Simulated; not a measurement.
**LiNbO3: geometry relaxation (part 1 of 3)**

System: LiNbO3 (R3c, 10 atoms in the cell).
Method: DFT r2SCAN, scalar-relativistic, plane waves, PAW, no spin polarisation.

The structure derives from an entry of the Crystallography Open Database. It belongs to a series of runs on one base structure; here: mode 1 (-215.1 1/cm) frozen in at 0.15 A; cell and atoms relaxed. Figures and captions count atoms from 1; the log counts them from 0 in places.

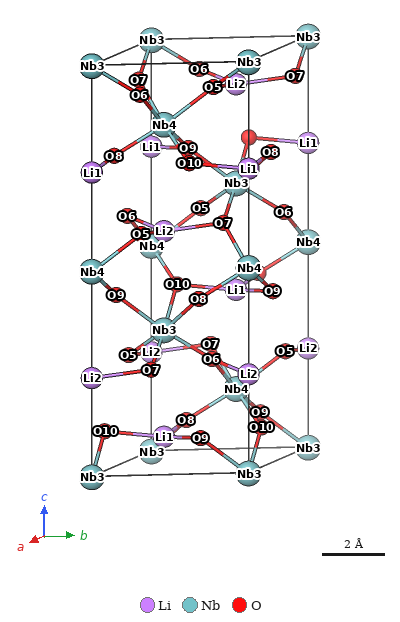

The structure as given in the input (ball-and-stick view of the cell 3 times as large as that of the calculation, set on its symmetry axes, seen slightly off an axis; atoms are numbered from 1 in the order of the input). An atom can appear more than once, as a periodic image. Near neighbours in the periodic cell (some may lie outside the picture): Li has 3 O at 1.98 Å; Nb has 6 O at 1.93 to 2.05 Å; O has 1 Li at 1.98 Å and 2 Nb at 1.93 to 2.05 Å.

Input file:
```yaml
crystal:
  lattice:
    - [2.5923872658, 1.4967154858, 4.5628211567]
    - [-2.5923872658, 1.4967154858, 4.5628211567]
    - [0.0, -2.9934309715, 4.5628211567]
  atoms:
    - { symbol: Li, position: [0.2609581328, 0.2609581328, 0.2609581328] }
    - { symbol: Li, position: [0.7609581328, 0.7609581328, 0.7609581328] }
    - { symbol: Nb, position: [0.0022761146, 0.0022761146, 0.0022761146] }
    - { symbol: Nb, position: [0.5022761146, 0.5022761146, 0.5022761146] }
    - { symbol: O, position: [0.1230809603, 0.3661138685, 0.7428343615] }
    - { symbol: O, position: [0.7428343615, 0.1230809603, 0.3661138685] }
    - { symbol: O, position: [0.3661138685, 0.7428343615, 0.1230809603] }
    - { symbol: O, position: [0.8661138685, 0.6230809603, 0.2428343615] }
    - { symbol: O, position: [0.2428343615, 0.8661138685, 0.6230809603] }
    - { symbol: O, position: [0.6230809603, 0.2428343615, 0.8661138685] }
basis:
  ecutwfc: 500
kpoints:
  mp_grid: { grid: [6, 6, 6] }
hamiltonian:
  xc: r2scan
scf:
  occupations: { method: gaussian, width: 0.05 }
output:
  forces: true
  stress: true
  eigenvalues: true
relax:
  adjacent_minimum: "off"
  f_tol: 0.008
  max_steps: 80
  cell: { stress_tol: 0.08 }
```

Run on 2 threads of AMD EPYC (Zen 5), 32 GiB of memory available, shared host.

Launch command:
```bash
dft run input.yaml --threads 2 --pin off --max-ram 5120MiB --backend cpu --events-out ev --progress --plain --runs-dir out
```

The program's output:
```
Engine: dft, x86_64-unknown-linux-gnu
Pseudopotentials: kind: paw
Pseudopotential: Li, paw, valence charge 3, recommended cutoff 500 eV (meta_gga), Li.paw
Pseudopotential: Nb, paw, valence charge 13, recommended cutoff 500 eV (meta_gga), Nb.paw
Pseudopotential: O, paw, valence charge 6, recommended cutoff 500 eV (meta_gga), O.paw
Functional definition: r2SCAN
  parameter k0 = 0.174
  parameter k1 = 0.065
  parameter a1 = 4.9479
  exchange = r2scan_x(k0 = k0, k1 = k1, a1 = a1)
  correlation = r2scan_c
Crystal: 10 atoms, lattice volume = 106.224 Å³
Basis set: ecut = 500 eV, 2699 PW (Γ), exchange–correlation on 160×160×160 points (64 copies of the dense FFT grid, shifted against one another)
Bands: 44, of which v1, the nominal top of the filled ones, is band 34 counted from 1 (33 counted from 0)
Symmetry: 6 space group operations
Space group: R3c (ITA 161), of the structure as read, at distance tolerance 4.7e-5 Å
k-points: 32 of 216 (time reversal used)
Non-local potential: Li, projectors of the file, l = 0: 3, l = 1: 2, l = 2: 1
Non-local potential: Nb, projectors of the file, l = 0: 3, l = 1: 2, l = 2: 2, l = 3: 1
Non-local potential: O, projectors of the file, l = 0: 2, l = 1: 2, l = 2: 1
PAW form: soft (Blöchl's): semilocal exchange-correlation on the pseudo side does not see the compensation charge
PAW frozen core: Nb, regenerated for the run's functional (the file was generated under x = pbe(κ = 0.804, μ = 0.2195149727645171), c = pbe(β = 0.06672455060314922))
PAW frozen core: O, regenerated for the run's functional (the file was generated under x = pbe(κ = 0.804, μ = 0.2195149727645171), c = pbe(β = 0.06672455060314922))
PAW one-centre angular grid: Li, 302 points (default); XC on 327 of its mesh's 2665 points in the sphere
PAW one-centre angular grid: Nb, 590 points (default); XC on 160 Gauss nodes
PAW one-centre angular grid: O, 302 points (default); XC on 160 Gauss nodes
Initial density: superposition of atomic densities (neutral atoms: chi_scale 0, normalization atom), corrected by the library's trained network
Initial wavefunctions: pseudopotential atomic-orbital guess
Functional: x = r2scan, c = r2scan; τ floored in thin density (d = 2e-4 eV/Å³)
SCF iter   1: F=—  HF=-12961.120039 eV  |F-HF|=—  |Δ(HF+E_count)|=         —  Δρ=1.70e-2  dr2=4.26e-1  dr2_τ=5.79e-1  ethr=1.77e-3  ⟨swp⟩=6.3  Hψ=5588  notcnv=0  defer=5
preconditioner: auto → Resta (q_TF=auto, 2.533 Å⁻¹)  ε∞=4.9  [insulator: Δε(μ)=3.664 eV  Ē_g=12.688 eV  σ=0.050 eV  W_gap=1.00  n_scr=26 (ndim 8)  ℏωp=25.0 eV  f_vac=0.010  D(μ)=0.00/eV (n_scr^D=0)  ε∞_Penn≈4.9]
SCF iter   2: F=—  HF=-12961.155618 eV  |F-HF|=—  |Δ(HF+E_count)|=   3.56e-2  Δρ=7.58e-3  dr2=2.07e-2  dr2_τ=2.45e-2  ethr=6.26e-4  ⟨swp⟩=2.3  Hψ=2489  notcnv=0  defer=113
SCF iter   3: F=—  HF=-12961.153963 eV  |F-HF|=—  |Δ(HF+E_count)|=   1.66e-3  Δρ=3.07e-3  dr2=5.33e-3  dr2_τ=5.67e-4  ethr=3.04e-5  ⟨swp⟩=2.0  Hψ=2229  notcnv=0  defer=113
SCF iter   4: F=—  HF=-12961.153671 eV  |F-HF|=—  |Δ(HF+E_count)|=   2.92e-4  Δρ=1.42e-3  dr2=9.94e-4  dr2_τ=1.13e-4  ethr=7.84e-6  ⟨swp⟩=1.0  Hψ=1296  notcnv=0  defer=113
SCF iter   5: F=—  HF=-12961.153635 eV  |F-HF|=—  |Δ(HF+E_count)|=   3.60e-5  Δρ=3.22e-4  dr2=8.32e-5  dr2_τ=4.38e-6  ethr=1.46e-6  ⟨swp⟩=2.0  Hψ=2368  notcnv=0  defer=113
SCF iter   6: F=—  HF=-12961.153628 eV  |F-HF|=—  |Δ(HF+E_count)|=   7.25e-6  Δρ=3.87e-5  dr2=7.88e-7  dr2_τ=1.72e-7  ethr=1.22e-7  ⟨swp⟩=2.9  Hψ=2521  notcnv=0  defer=113
SCF iter   7: F=-12961.153628 eV  HF=-12961.153628 eV  |F-HF|=9.60e-10  |Δ(HF+E_count)|=   1.83e-7  Δρ=5.17e-6  dr2=1.94e-8  dr2_τ=1.42e-9  ethr=1.47e-10  ⟨swp⟩=10.3  Hψ=6217  notcnv=0
SCF 1 converged in 7 iterations: F = -12961.153628 eV  dr2 = 1.94e-8
  greatest PAW one-centre occupation: 1.001 electrons in one spin orbital (limit 2), on the Nb atom at site 3 (counted from 0), in its partial waves of l = 0
relax step   1: F+E_penalty+E_count = -12961.15362780 eV  Δ(F+E_penalty+E_count) = +0.000e0 eV  max|allowed force component| = 3.151e-1 eV/Å  Δτ_max = 0.0000 Å  P = +0.645 GPa  Ω = 106.224 Å³  (7 SCF iters, dr2 threshold 1.00e-7 eV, accepted)
Crystal: 10 atoms, lattice volume = 106.434 Å³
Basis set: ecut = 500 eV, 2675 PW (Γ), exchange–correlation on 160×160×160 points (64 copies of the dense FFT grid, shifted against one another)
Initial density: handed on by an earlier stage of this run
Initial wavefunctions: those handed on with the density
iter 1 solved again at ethr=5.86e-6 eV; its pass at ethr=3.10e-3 eV (dr2=3.99e-3 eV) is discarded
SCF iter   1: F=—  HF=-12961.174028 eV  |F-HF|=—  |Δ(HF+E_count)|=         —  Δρ=2.39e-3  dr2=3.98e-3  dr2_τ=9.24e-2  ethr=5.86e-6  ⟨swp⟩=1.8  Hψ=6119  notcnv=0
preconditioner: auto → Resta (q_TF=auto, 2.532 Å⁻¹)  ε∞=5.1  [insulator: Δε(μ)=3.304 eV  Ē_g=12.356 eV  σ=0.050 eV  W_gap=1.00  n_scr=26 (ndim 8)  ℏωp=24.9 eV  f_vac=0.012  D(μ)=0.00/eV (n_scr^D=0)  ε∞_Penn≈5.1]
SCF iter   2: F=—  HF=-12961.181956 eV  |F-HF|=—  |Δ(HF+E_count)|=   7.93e-3  Δρ=1.39e-3  dr2=1.83e-3  dr2_τ=1.38e-4  ethr=5.86e-6  ⟨swp⟩=2.0  Hψ=2520  notcnv=0
SCF iter   3: F=—  HF=-12961.181893 eV  |F-HF|=—  |Δ(HF+E_count)|=   6.39e-5  Δρ=4.26e-4  dr2=1.03e-4  dr2_τ=3.12e-5  ethr=2.69e-6  ⟨swp⟩=2.0  Hψ=1984  notcnv=0
SCF iter   4: F=—  HF=-12961.181959 eV  |F-HF|=—  |Δ(HF+E_count)|=   6.60e-5  Δρ=2.16e-4  dr2=2.89e-5  dr2_τ=3.17e-6  ethr=1.51e-7  ⟨swp⟩=2.4  Hψ=1973  notcnv=0
SCF iter   5: F=—  HF=-12961.181973 eV  |F-HF|=—  |Δ(HF+E_count)|=   1.42e-5  Δρ=5.49e-5  dr2=2.73e-6  dr2_τ=3.91e-7  ethr=4.25e-8  ⟨swp⟩=2.0  Hψ=1990  notcnv=0
SCF iter   6: F=—  HF=-12961.181973 eV  |F-HF|=—  |Δ(HF+E_count)|=   1.09e-7  Δρ=4.25e-5  dr2=1.06e-6  dr2_τ=1.66e-7  ethr=1.47e-9  ⟨swp⟩=5.9  Hψ=5471  notcnv=0
SCF iter   7: F=-12961.181973 eV  HF=-12961.181973 eV  |F-HF|=1.18e-8  |Δ(HF+E_count)|=   1.16e-7  Δρ=8.52e-6  dr2=3.98e-8  dr2_τ=5.53e-9  ethr=1.47e-9  ⟨swp⟩=5.0  Hψ=4593  notcnv=0
SCF 2 converged in 7 iterations: F = -12961.181973 eV  dr2 = 3.98e-8
  greatest PAW one-centre occupation: 1.001 electrons in one spin orbital (limit 2), on the Nb atom at site 2 (counted from 0), in its partial waves of l = 0
relax step   2: F+E_penalty+E_count = -12961.18197277 eV  Δ(F+E_penalty+E_count) = -2.834e-2 eV  max|allowed force component| = 3.648e-1 eV/Å  Δτ_max = 0.0313 Å  P = -0.275 GPa  Ω = 106.434 Å³  energy of the carried Pulay correction = -1.162e-4 eV  (7 SCF iters, dr2 threshold 1.00e-6 eV, accepted)
Crystal: 10 atoms, lattice volume = 106.413 Å³
Basis set: ecut = 500 eV, 2681 PW (Γ), exchange–correlation on 160×160×160 points (64 copies of the dense FFT grid, shifted against one another)
iter 1 solved again at ethr=1.55e-4 eV; its pass at ethr=3.10e-3 eV (dr2=1.05e-1 eV) is discarded
SCF iter   1: F=—  HF=-12961.196027 eV  |F-HF|=—  |Δ(HF+E_count)|=         —  Δρ=1.13e-2  dr2=1.06e-1  dr2_τ=1.40e0  ethr=1.55e-4  ⟨swp⟩=1.5  Hψ=6668  notcnv=0
preconditioner: auto → Resta (q_TF=auto, 2.532 Å⁻¹)  ε∞=5.1  [insulator: Δε(μ)=3.456 eV  Ē_g=12.246 eV  σ=0.050 eV  W_gap=1.00  n_scr=26 (ndim 8)  ℏωp=24.9 eV  f_vac=0.019  D(μ)=0.00/eV (n_scr^D=0)  ε∞_Penn≈5.1]
SCF iter   2: F=—  HF=-12961.283166 eV  |F-HF|=—  |Δ(HF+E_count)|=   8.71e-2  Δρ=6.47e-3  dr2=4.08e-2  dr2_τ=2.39e-3  ethr=1.55e-4  ⟨swp⟩=2.0  Hψ=2753  notcnv=0
SCF iter   3: F=—  HF=-12961.287479 eV  |F-HF|=—  |Δ(HF+E_count)|=   4.31e-3  Δρ=1.68e-3  dr2=1.98e-3  dr2_τ=3.46e-4  ethr=6.00e-5  ⟨swp⟩=2.0  Hψ=2270  notcnv=0
SCF iter   4: F=—  HF=-12961.288257 eV  |F-HF|=—  |Δ(HF+E_count)|=   7.78e-4  Δρ=9.25e-4  dr2=6.01e-4  dr2_τ=5.52e-5  ethr=2.92e-6  ⟨swp⟩=2.2  Hψ=2440  notcnv=0
SCF iter   5: F=—  HF=-12961.288535 eV  |F-HF|=—  |Δ(HF+E_count)|=   2.78e-4  Δρ=2.19e-4  dr2=2.06e-5  dr2_τ=3.02e-6  ethr=8.84e-7  ⟨swp⟩=2.0  Hψ=2432  notcnv=0
SCF iter   6: F=—  HF=-12961.288550 eV  |F-HF|=—  |Δ(HF+E_count)|=   1.55e-5  Δρ=9.48e-5  dr2=9.25e-6  dr2_τ=1.34e-6  ethr=3.03e-8  ⟨swp⟩=2.0  Hψ=2432  notcnv=0
SCF iter   7: F=—  HF=-12961.288549 eV  |F-HF|=—  |Δ(HF+E_count)|=   1.02e-6  Δρ=5.65e-5  dr2=1.60e-6  dr2_τ=2.65e-7  ethr=1.36e-8  ⟨swp⟩=2.1  Hψ=2011  notcnv=0
SCF iter   8: F=-12961.288550 eV  HF=-12961.288550 eV  |F-HF|=8.92e-8  |Δ(HF+E_count)|=   7.44e-7  Δρ=1.42e-5  dr2=9.51e-8  dr2_τ=1.29e-8  ethr=1.47e-9  ⟨swp⟩=5.8  Hψ=5024  notcnv=0
SCF 3 converged in 8 iterations: F = -12961.288550 eV  dr2 = 9.51e-8
relax step   3: F+E_penalty+E_count = -12961.28855019 eV  Δ(F+E_penalty+E_count) = -1.066e-1 eV  max|allowed force component| = 5.464e-1 eV/Å  Δτ_max = 0.1919 Å  P = -2.448 GPa  Ω = 106.413 Å³  energy of the carried Pulay correction = -1.048e-4 eV  (8 SCF iters, dr2 threshold 1.00e-6 eV, accepted)
Crystal: 10 atoms, lattice volume = 105.207 Å³
Basis set: ecut = 500 eV, 2663 PW (Γ), exchange–correlation on 160×160×160 points (64 copies of the dense FFT grid, shifted against one another)
iter 1 solved again at ethr=1.67e-4 eV; its pass at ethr=3.10e-3 eV (dr2=1.14e-1 eV) is discarded
SCF iter   1: F=—  HF=-12961.304283 eV  |F-HF|=—  |Δ(HF+E_count)|=         —  Δρ=1.16e-2  dr2=1.14e-1  dr2_τ=1.20e0  ethr=1.67e-4  ⟨swp⟩=1.3  Hψ=6439  notcnv=0
preconditioner: auto → Resta (q_TF=auto, 2.537 Å⁻¹)  ε∞=5.2  [insulator: Δε(μ)=3.751 eV  Ē_g=12.303 eV  σ=0.050 eV  W_gap=1.00  n_scr=26 (ndim 8)  ℏωp=25.1 eV  f_vac=0.022  D(μ)=0.00/eV (n_scr^D=0)  ε∞_Penn≈5.2]
SCF iter   2: F=—  HF=-12961.332026 eV  |F-HF|=—  |Δ(HF+E_count)|=   2.77e-2  Δρ=6.70e-3  dr2=4.44e-2  dr2_τ=2.44e-3  ethr=1.67e-4  ⟨swp⟩=2.0  Hψ=2752  notcnv=0
SCF iter   3: F=—  HF=-12961.334584 eV  |F-HF|=—  |Δ(HF+E_count)|=   2.56e-3  Δρ=1.64e-3  dr2=2.18e-3  dr2_τ=4.82e-4  ethr=6.53e-5  ⟨swp⟩=2.0  Hψ=2274  notcnv=0
SCF iter   4: F=—  HF=-12961.335394 eV  |F-HF|=—  |Δ(HF+E_count)|=   8.10e-4  Δρ=9.04e-4  dr2=5.03e-4  dr2_τ=6.78e-5  ethr=3.21e-6  ⟨swp⟩=2.7  Hψ=2466  notcnv=0
SCF iter   5: F=—  HF=-12961.335684 eV  |F-HF|=—  |Δ(HF+E_count)|=   2.90e-4  Δρ=4.61e-4  dr2=2.15e-4  dr2_τ=2.92e-5  ethr=7.40e-7  ⟨swp⟩=2.0  Hψ=2079  notcnv=0
SCF iter   6: F=—  HF=-12961.335676 eV  |F-HF|=—  |Δ(HF+E_count)|=   7.14e-6  Δρ=9.71e-5  dr2=5.31e-6  dr2_τ=4.90e-7  ethr=3.16e-7  ⟨swp⟩=2.4  Hψ=2298  notcnv=0
SCF iter   7: F=-12961.335680 eV  HF=-12961.335680 eV  |F-HF|=1.36e-7  |Δ(HF+E_count)|=   3.53e-6  Δρ=1.61e-5  dr2=2.39e-7  dr2_τ=2.46e-8  ethr=1.47e-9  ⟨swp⟩=6.1  Hψ=5451  notcnv=0
SCF 4 converged in 7 iterations: F = -12961.335680 eV  dr2 = 2.39e-7
relax step   4: F+E_penalty+E_count = -12961.33568016 eV  Δ(F+E_penalty+E_count) = -4.713e-2 eV  max|allowed force component| = 5.601e-1 eV/Å  Δτ_max = 0.1919 Å  P = -1.345 GPa  Ω = 105.207 Å³  energy of the carried Pulay correction = +5.675e-4 eV  (7 SCF iters, dr2 threshold 1.00e-6 eV, accepted)
Crystal: 10 atoms, lattice volume = 105.130 Å³
iter 1 solved again at ethr=6.52e-5 eV; its pass at ethr=3.10e-3 eV (dr2=4.44e-2 eV) is discarded
SCF iter   1: F=—  HF=-12961.272895 eV  |F-HF|=—  |Δ(HF+E_count)|=         —  Δρ=6.32e-3  dr2=4.53e-2  dr2_τ=3.94e-1  ethr=6.52e-5  ⟨swp⟩=1.2  Hψ=6025  notcnv=0
preconditioner: auto → Resta (q_TF=auto, 2.537 Å⁻¹)  ε∞=5.1  [insulator: Δε(μ)=4.019 eV  Ē_g=12.436 eV  σ=0.050 eV  W_gap=1.00  n_scr=26 (ndim 8)  ℏωp=25.1 eV  f_vac=0.018  D(μ)=0.00/eV (n_scr^D=0)  ε∞_Penn≈5.1]
SCF iter   2: F=—  HF=-12961.390007 eV  |F-HF|=—  |Δ(HF+E_count)|=   1.17e-1  Δρ=3.53e-3  dr2=8.56e-3  dr2_τ=1.59e-3  ethr=6.52e-5  ⟨swp⟩=2.0  Hψ=2816  notcnv=0
SCF iter   3: F=—  HF=-12961.389260 eV  |F-HF|=—  |Δ(HF+E_count)|=   7.47e-4  Δρ=1.47e-3  dr2=1.95e-3  dr2_τ=4.86e-4  ethr=1.26e-5  ⟨swp⟩=2.2  Hψ=2029  notcnv=0
SCF iter   4: F=—  HF=-12961.389113 eV  |F-HF|=—  |Δ(HF+E_count)|=   1.47e-4  Δρ=3.73e-4  dr2=1.06e-4  dr2_τ=1.25e-5  ethr=2.87e-6  ⟨swp⟩=3.0  Hψ=2350  notcnv=0
SCF iter   5: F=—  HF=-12961.389134 eV  |F-HF|=—  |Δ(HF+E_count)|=   2.11e-5  Δρ=8.57e-5  dr2=8.36e-6  dr2_τ=1.12e-6  ethr=1.56e-7  ⟨swp⟩=2.0  Hψ=2489  notcnv=0
SCF iter   6: F=-12961.389136 eV  HF=-12961.389136 eV  |F-HF|=2.09e-7  |Δ(HF+E_count)|=   1.77e-6  Δρ=2.94e-5  dr2=6.14e-7  dr2_τ=6.08e-8  ethr=1.47e-9  ⟨swp⟩=6.2  Hψ=5885  notcnv=0
SCF 5 converged in 6 iterations: F = -12961.389136 eV  dr2 = 6.14e-7
relax step   5: F+E_penalty+E_count = -12961.38913586 eV  Δ(F+E_penalty+E_count) = -5.346e-2 eV  max|allowed force component| = 6.638e-2 eV/Å  Δτ_max = 0.0377 Å  P = +1.180 GPa  Ω = 105.130 Å³  energy of the carried Pulay correction = +6.102e-4 eV  (6 SCF iters, dr2 threshold 1.00e-6 eV, accepted)
Crystal: 10 atoms, lattice volume = 106.168 Å³
iter 1 solved again at ethr=1.07e-5 eV; its pass at ethr=3.10e-3 eV (dr2=7.30e-3 eV) is discarded
```

Timing: the r2SCAN cell relaxation behind this (10 atoms in its input) needed 54 s (wall time) on 2 threads of AMD EPYC 9R45 (Zen 5). The machine was shared, and the program was a development build.
